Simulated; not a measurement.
# Charge state +1 of V_Si in SiC (F-43m), part 2 of 2

Aim: the structure, spin and electronic states of V_Si in SiC (F-43m) with charge +1. The model is a cell of 64 host atoms with 1 Si taken out.

Plane-wave PAW DFT, r2SCAN; relaxation and single points of a defect supercell at fixed charge in a uniform background.

So far: The structure; Geometry, r2SCAN.

**2. Geometry, r2SCAN (continued)**

Level of this step: plane-wave PAW DFT, r2SCAN; relaxation of all atoms of a defect supercell at fixed charge in a uniform background; PAW set soft_1.

Step by step:

```
step  energy less that of the first step (eV)  largest force component (eV/Å)
   1                                   0.0000                          2.4915
   2                                  -2.2569                          1.1109
   3                                  -2.8310                          0.1249
   4                                  -2.8102                          0.3918
   5                                  -2.8354                          0.0060
   6                                  -2.8354                          0.0020
```

Relaxation step 4 was tried and not accepted.

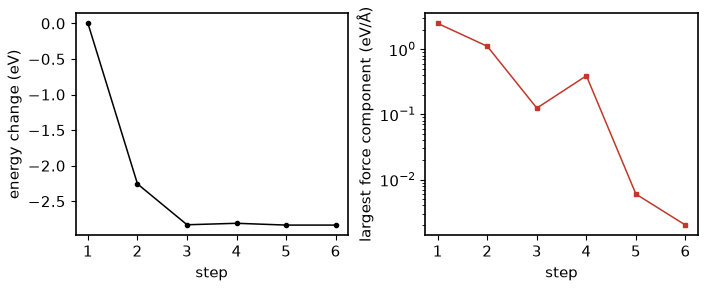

Energy and largest force along the relaxation.

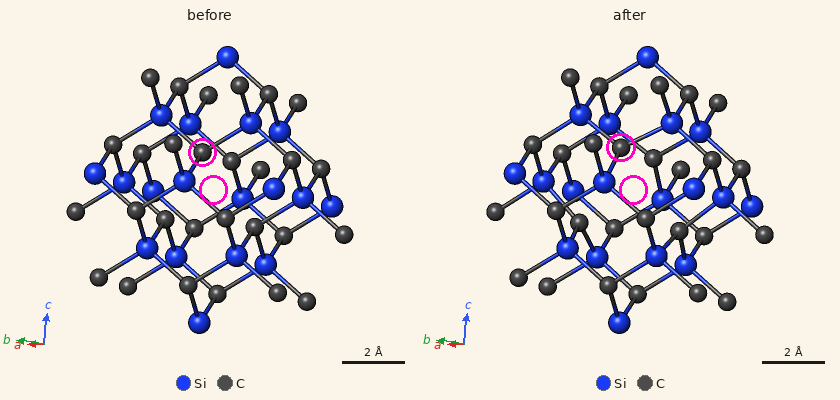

Before and after: the atoms that start within 5 Å of the centre. C31, which moves most, is ringed if it is among them. A ring with no atom in it marks the empty centre.

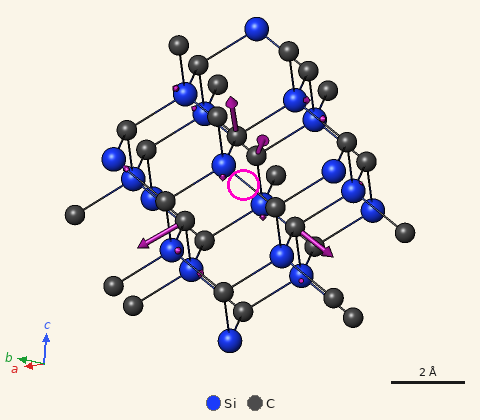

Displacements in the relaxation from the typed sites near the centre, exaggerated, the mean shift taken out; the longest in the cell stands for 0.23 Å. A ring marks the centre wherever it is empty.

The atoms that moved most (Å, from the sites as typed, ahead of the random displacement, the mean shift of all atoms taken out):

```
atom      dx      dy      dz  length
 C31  -0.127   0.138  -0.136   0.231
 C53   0.138  -0.126  -0.135   0.231
  C8  -0.117  -0.117   0.124   0.207
 C46   0.109   0.109   0.107   0.188
Si27  -0.005   0.005   0.037   0.037
Si51   0.005  -0.004   0.037   0.037
Si57   0.029   0.017  -0.015   0.037
Si59   0.017   0.029  -0.015   0.036
```

The largest force component ends at 0.0020 eV/Å, within the tolerance of 0.02 eV/Å. The energy fell by 2.84 eV, counted from the randomly displaced start.

The atoms nearest to the centre after the run:

```
atom  distance (Å)
 C46         2.073
  C8         2.091
 C53         2.117
 C31         2.121
Si44         3.080
Si42         3.082
Si51         3.086
Si34         3.086
Si19         3.087
Si50         3.087
Si12         3.088
Si28         3.089
Si27         3.090
Si58         3.095
Si59         3.105
Si57         3.107
```

**3. Levels and charges at this geometry**

Defect states can disperse in a cell of this size, so the energy is taken again at a 2×2×2 shifted mesh, on the relaxed structure. This run also reports how far each state near the gap is spread, and the spin density at the nuclei.

The sampling is now a 2×2×2 shifted mesh.

The input, qp1_M1.point/input.yaml:

```yaml
crystal:
  checkpoint: "../qp1_M1.relax.run"
  host: checkpoint
total_charge: 1
basis:
  ecutwfc: 500
  xc_grid: 2
hamiltonian:
  xc: r2scan
  pseudopotentials: { kind: paw, paw: { folder: soft_1 } }
kpoints:
  mp_grid: { grid: [2, 2, 2], shift: [0.5, 0.5, 0.5] }
magnetization:
  spin_polarized: true
  initial_magnetization: 1
  spin_locking: { lock_magnetization: hard }
scf:
  occupations: { method: fermi_dirac, width: 0.01 }
  max_iter: 100
output:
  forces: true
  eigenvalues: true
  charged_corrections:
    epsilon: 7.06
    static_epsilon: 10.43
    defect_position: [0.5, 0.5, 0.5]
  eigenstates: { localisation: true }
  populations: true
  efg: {}
checkpoint:
  read: "../qp1_M1.relax.run"
  write: "../qp1_M1.point.run"
  compress: false
  write_wavefunctions: false
  write_every: 100000
```

Launch:

```
$ dft run input.yaml --threads 8 --pin off --max-ram 15073MiB --backend cpu --events-out ev --progress --plain --runs-dir out
```

Numbers of over 12 decimals in the logs are rounded to 6 here.

The log of the run:

```text
[...]
crystal.checkpoint: the structure is that of <dir>, a `relax` run, at its step 6: its result, under r2scan at a charge of 1 e; 63 atoms read, 0 with a starting moment; crystal.structure_sha256 for this input is
[...]
Crystal: 63 atoms, lattice volume = 661.501 Å³
Basis set: ecut = 500 eV, 16831 PW (Γ), exchange–correlation on 128×128×128 points (8 copies of the dense FFT grid, shifted against one another)
Bands: 189, of which v1, the nominal top of the filled ones, is band 126 counted from 1 (125 counted from 0)
Symmetry: 1 space group operations
[...]
k-points: 4 of 8 (time reversal used)
[...]
Stability of the state it starts from, as read at its close in the collinear treatment: not read, because the mixer in use, unlike msr1, does not test its closes by its own steps (another_mixer); its run was given moments
Starting moments: Σ|m| = 1 μB on 63 of 63 sites; this step starts from the density that it was given
[...]
SCF iter  13: F=-27884.994111 eV  HF=-27884.994111 eV  |F-HF|=1.32e-9  |Δ(HF+E_count)|=   1.24e-9  Δρ=9.70e-7 (↑9.70e-7 ↓6.71e-7)  dr2=1.39e-8  dr2_τ=2.40e-10  dr2_m=1.82e-9  M=1.000 μB ∫|m|=2.988 μB  ethr=2.22e-11  ⟨swp⟩=4.6  Hψ=4613  notcnv=0
SCF 1 converged in 13 iterations: F = -27884.994111 eV  dr2 = 1.39e-8
[...]
this state was not tested for a lower state beside it, because the mixer in use, unlike msr1, does not test its closes by its own steps (another_mixer; see scf.mixing.algorithm and scf.lower_state_search)
SCF converged after 13 iterations
Magnetization: 1.0000 μB (126.0000 up, 125.0000 down)
Absolute magnetization: 2.9975 μB (∫|ρ↑−ρ↓|, with the PAW one-centre terms)
[...]
Per-site moments (μB) at R_I (Å): [(-2.6288799786543435e-6, 0.777216), (-0.000245807, 0.775606), (-0.00025309, 0.775509), [... 60 left out ...]
Free energy (F): -27884.994111 eV
[...]
Internal energy: -27884.990912 eV  (E = F + TS)
E sigma→0 (E₀):  -27884.992511 eV
Entropy (-TS):   -0.003199 eV (-0.051 meV/atom)
Fermi energy:    9.176211 (↑ 9.176211, ↓ 9.088429) eV
[...]
--- Forces (eV/Å), atoms counted from 1 ---
  atom   1  Si    -0.04285748    -0.04300197     0.05495859
  atom   2  Si    -0.15701453     0.00790634     0.01295889
  [... 5 atoms left out ...]
  atom   8  C     -0.02303622    -0.02421191     0.03927157
  [... 10 atoms left out ...]
  atom  19  Si    -0.05691382    -0.05568634    -0.33740672
  [... 11 atoms left out ...]
  atom  31  C     -0.07429418     0.02293797     0.06919716
  [... 2 atoms left out ...]
  atom  34  Si     0.30900106    -0.07215350     0.10092085
  [... 7 atoms left out ...]
  atom  42  Si     0.19211466     0.07090373     0.08511435
  [... 1 atom left out ...]
  atom  44  Si     0.07099937     0.19187363     0.08494880
  [... 1 atom left out ...]
  atom  46  C     -0.08167849    -0.08214372    -0.01727453
  [... 3 atoms left out ...]
  atom  50  Si     0.19297174    -0.07742262    -0.05996759
  atom  51  Si     0.05885149    -0.06319354    -0.22260851
  [... 1 atom left out ...]
  atom  53  C      0.02192309    -0.07606976     0.06718156
  [... 10 atoms left out ...]
  max |Σ_I F_I| component: 2.90e-3 eV/Å
--- PAW observables at the nuclei: V_zz in 10²¹ V/m², potentials from the cell's mean, atoms counted from 1 ---
  [... 14 lines on atoms farther from the defect left out ...]
  atom   8  C  V_zz =    +4.808494   η = 0.0011   by run symmetry: allowed
            electrostatic potential = -417.684807 V   contact ρ = 867.315798 e/Å³   contact ρ_s (e/Å³): all electrons +0.721385, valence +1.140719
  [... 20 lines on atoms farther from the defect left out ...]
  atom  19  Si V_zz =    -1.034994   η = 0.8441   by run symmetry: allowed
[...]
atom  31  C  V_zz =    +5.768423   η = 0.0121   by run symmetry: allowed
[...]
atom  34  Si V_zz =    -1.127903   η = 0.8340   by run symmetry: allowed
[...]
atom  42  Si V_zz =    +1.220509   η = 0.5130   by run symmetry: allowed
[...]
atom  44  Si V_zz =    +1.220722   η = 0.5125   by run symmetry: allowed
[...]
atom  46  C  V_zz =    +5.235533   η = 0.0052   by run symmetry: allowed
[...]
atom  50  Si V_zz =    +1.446492   η = 0.3684   by run symmetry: allowed
[...]
atom  51  Si V_zz =    +1.594676   η = 0.3448   by run symmetry: allowed
[...]
atom  53  C  V_zz =    +5.757889   η = 0.0122   by run symmetry: allowed
[...]
--- Charged-cell corrections in eV (Makov–Payne, q = +1.000 e, ε = 7.060 of the electrons, 10.430 with the ions) ---
[...]
E_corr1          = +0.332082  (monopole, q²α_M/2εL)
  F Makov-Payne    = n/a  (the rows are of the electrons' constant alone; dft place-levels tells what screens the charge)
[...]
--- Band table (eV; the first three rows and the last of 8) ---
[...]
[... further k-points left out ...]
--- Löwdin populations: 63 sites ---
  site symbol       q [e]    m [muB]
     0     Si      2.9365     0.0024
     1     Si      2.9337     0.0003
  [... 5 atoms left out ...]
     7      C      4.7148     0.6582
  [... 10 atoms left out ...]
    18     Si      2.9319    -0.0223
  [... 11 atoms left out ...]
    30      C      4.6810     0.5527
  [... 2 atoms left out ...]
    33     Si      2.9301    -0.0195
  [... 7 atoms left out ...]
    41     Si      2.9356     0.0226
  [... 1 atom left out ...]
    43     Si      2.9356     0.0226
  [... 1 atom left out ...]
    45      C      4.7064    -0.6382
  [... 3 atoms left out ...]
    49     Si      2.9374    -0.0196
    50     Si      2.9362    -0.0164
  [... 1 atom left out ...]
    52      C      4.6813     0.5541
  [... 10 atoms left out ...]
  spilling = 0.010177 (of n_electrons = 251.000000)
```

It took 2.7 min on 8 threads of Arm Neoverse N1, shared host; peak memory 5.7 GiB; 18 min of CPU time.

The column dr2 measures how far the density is from self-consistency, as an energy; F and HF (Harris–Foulkes) agree once it is small.

Under r2SCAN at a 2×2×2 shifted mesh the largest force component on this structure is 0.37 eV/Å, so it isn't at rest in these settings.

From eigenstates.tsv, first k-point; energies on the run's zero. The participation number counts the atoms that a state is spread over, of 63; bands count from 0.

```
spin  band  energy (eV)  occupation  participation  largest share on  share
down   119        8.219        1.00           31.4               C46   0.10
down   120        8.277        1.00           37.8               C39   0.06
down   121        8.413        1.00           41.5               C54   0.04
down   122        8.418        1.00           19.5               C46   0.18
down   123        8.701        1.00           44.6                C5   0.04
down   124        8.721        1.00           46.6                C6   0.04
down   125        9.910        0.00           11.3                C8   0.16
down   126       10.369        0.00            5.3                C8   0.40
down   127       10.676        0.00            5.4               C53   0.30
down   128       11.861        0.00           58.9              Si17   0.03
down   129       11.861        0.00           58.6               Si3   0.03
  up   120        8.244        1.00           35.8               C39   0.07
  up   121        8.300        1.00           40.1               C22   0.06
  up   122        8.419        1.00           41.3               C45   0.04
  up   123        8.596        1.00            6.4                C8   0.38
  up   124        8.633        1.00           40.8               C60   0.05
  up   125        8.708        1.00           40.0                C8   0.08
  up   126        9.276        0.00            9.4               C31   0.22
  up   127       10.498        0.00            3.4               C46   0.53
  up   128       11.847        0.00           58.7              Si17   0.03
  up   129       11.863        0.00           58.9               Si3   0.03
  up   130       11.913        0.00           58.8               Si1   0.02
```

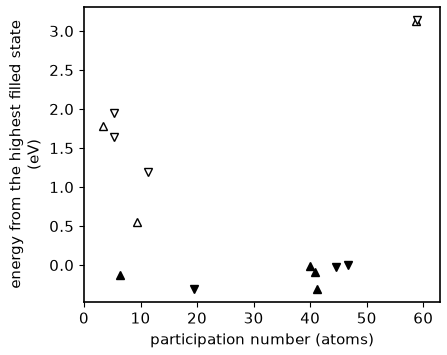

States next to the filling edge at the first k-point: energy against spread. Filled marks are occupied, open marks empty; triangles up and down are the spins.

Löwdin populations of the atoms near the centre, and their excess over far atoms of the same element, which can also hold differences between inequivalent host sites (the log counts sites from 0):

```
atom  distance from the centre (Å)  electrons  excess
 C46                          2.07      4.706  -0.240
  C8                          2.09      4.715  -0.232
 C53                          2.12      4.681  -0.265
 C31                          2.12      4.681  -0.265
Si44                          3.08      2.936   0.000
Si42                          3.08      2.936   0.000
Si51                          3.09      2.936   0.000
Si34                          3.09      2.930  -0.006
```

The largest moments in the atoms' spheres: C8 0.33, C46 -0.31, C53 0.28, C31 0.28, C47 -0.03, C45 -0.03 μB.

From the caveats of place-levels on the r2SCAN run of this state at a 2×2×2 shifted mesh, each cut to its opening words:

- charge +1 (1 μB): it parts from the run at its places by a charge that spreads by about 1.7 Å along one vector (1.5 Å or more is wide), by its potential at epsilon 7.06, taken [...]
- charge +1 (1 μB): the host's ions (past the first shell or, of a walk that freed a part, those that it held) aren't shown at rest: they stand up to 0.039 Å off their sites, 0.76 [...]
- charge +1 (1 μB): its displacements don't fall off away from the defect: farther atoms stand 0.011 Å off the host's places
- charge +1 (1 μB): flagged: stability check not made

**4. Results**

```
charge                                                                 : +1
total moment                                                           : 1.00 μB, locked in the input
energy gained in the first finished relaxation of this state as set up : 2.84 eV, from the randomly displaced start
largest displacement from the ideal sites                              : 0.23 Å
atoms nearest to the centre                                            : C 2.07, C 2.09, C 2.12, C 2.12, Si 3.08, Si 3.08, Si 3.09, Si 3.09, Si 3.09, Si 3.09, Si 3.09, Si 3.09, Si 3.09, Si 3.09 Å
states at the filling edge                                             : filled in part
```

**Reading.** At charge +1 the cell relaxes by 2.84 eV from its start (a figure that depends in part on that start) in its first finished relaxation; after the last one (r2SCAN) atoms stand up to 0.23 Å from the ideal sites. place-levels (r2SCAN) holds charge +1 at 1 μB (lowest) and 3 μB (0.35 eV over the lowest), and puts (+2/+1) at -0.35 eV (with band filling) and (+1/0) at -0.02 eV above the valence top, with a gap of 1.69 eV. The energy fell by 2.835 eV from the randomly displaced start; against the sites as typed, C31 ends farthest off, by 0.23 Å, once the mean shift is taken out. Against a neutral run at the same places, place-levels reads the difference in charge as wide (1.68 Å where it is widest against the cell, wide from 1.51 Å); the carrier so read can be that of either run. Under r2SCAN at a 2×2×2 shifted mesh, some levels at the filling edge are filled in part, under a smearing of 0.01 eV. Limits: the images are only 8.7 Å apart; r2SCAN makes the gap too small and tends to spread out bound carriers; force components of up to 0.37 eV/Å remain in a run at the final settings.

[Logs are printed without paths, hosts, clocks, repeated set-up lines and the standing remarks that a program may print on its own settings, such as how far it seeks lower states.]

[Hosts, paths, dates, database ids (printed as entryN), source tags and the programs' standing remarks are cut or masked in the printed files.]

[A defect's name tells the site on which it was built; relaxed atoms can leave that site.]

[For some hosts the program warned that the k-mesh of the response run may be too coarse for force constants and the static dielectric constant; such warnings are not shown here.]
